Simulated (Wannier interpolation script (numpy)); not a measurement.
# Rh: spin Hall effect against filling

Rhodium (Rh) in the cubic space group Fm3̄m, with a = 3.796 Å. Bands with spin–orbit coupling from PBE in Quantum ESPRESSO were turned into Wannier functions on 6 × 6 × 6 k-points and interpolated to 144 × 144 × 144 for the sum, with Fermi occupations at 300 K. In σ^z_xy the upper letter is the direction of the spin, the lower ones those of current and field. The unit, (ħ/e) S/cm, gives half the numbers of ħ/2e. In this cubic crystal one number holds for every such set of perpendicular axes, up to the sign.

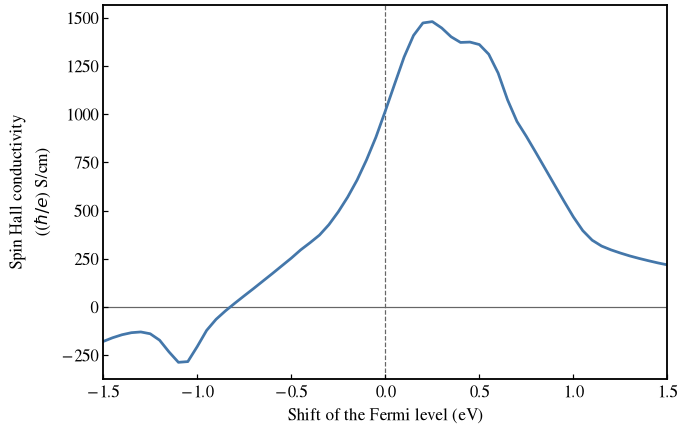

## Questions

1. How large is the spin Hall conductivity at the Fermi level?
2. Does the sign change within the plot, and where?
3. Would a small change of filling matter?

## Answers

1. 1020 (ħ/e) S/cm.
2. Yes, at about −0.80 eV.
3. Yes: within ±0.1 eV the value runs from 762 to 1300 (ħ/e) S/cm.

Other potentials or Wannier functions can move such values by a tenth or more. Shifting the Fermi level leaves the bands as they are, which real doping does only roughly. What impurities add to the effect isn't part of this sum.

Unless a measurement is named, the values are calculated.

Wall times in the study that this comes from, which may hold more runs than are used here (PBE, spin-orbit, Rh, 1 atom, cutoff 1020.4 eV), on shared hosts:

| program | run | k-mesh | hardware | wall time |
| --- | --- | --- | --- | --- |
| Quantum ESPRESSO's pw.x | SCF | 9×9×9 | 4 MPI ranks of Arm Neoverse N1 | 14 s |
| Quantum ESPRESSO's pw.x | states at fixed density | 6×6×6 | 4 MPI ranks of Arm Neoverse N1 | 1.8 min |
| Wannier interpolation script | sums over meshes up to 144×144×144 | 6×6×6 | 4 threads of Arm Neoverse N1 | 63 s |

Each time is that of one step. Some steps read the files of earlier runs, which need not all be listed here.
